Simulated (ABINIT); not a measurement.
# Band structure of AlN

AlN, cubic, space group F4̄3m (No. 216); a = 4.368 Å. The plot shows bands computed with PBE in ABINIT (a plane-wave cutoff of 980 eV). Dots are the computed points. Zero is the top of the valence band.

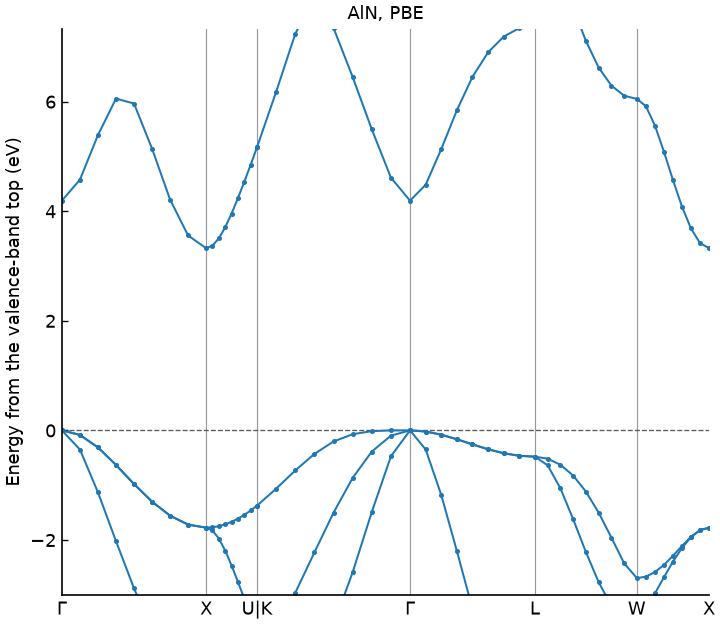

## Questions

1. Where on the path does the valence band peak?
2. Where does the lowest empty state lie?
3. Is the gap on this path direct, and how large is it?

## Answers

1. At Γ.
2. At X.
3. Indirect, 3.32 eV; the smallest vertical gap is 4.19 eV.

PBE as a rule gives too small a gap, so the measured one is probably larger. AlN normally takes another structure (P6₃mc).

Wall times in the study that this comes from, which may hold more runs than are used here (ABINIT, PBE, AlN, 2 atoms, cutoff 36 Ha), all on 4 MPI ranks of Arm Neoverse V1, shared host:

| run | k-mesh | wall time |
| --- | --- | --- |
| SCF | 8×8×8 | 4.3 s |
| bands | – | 3.8 s |

Each time is that of one step. Some steps read the files of earlier runs, which need not all be listed here.
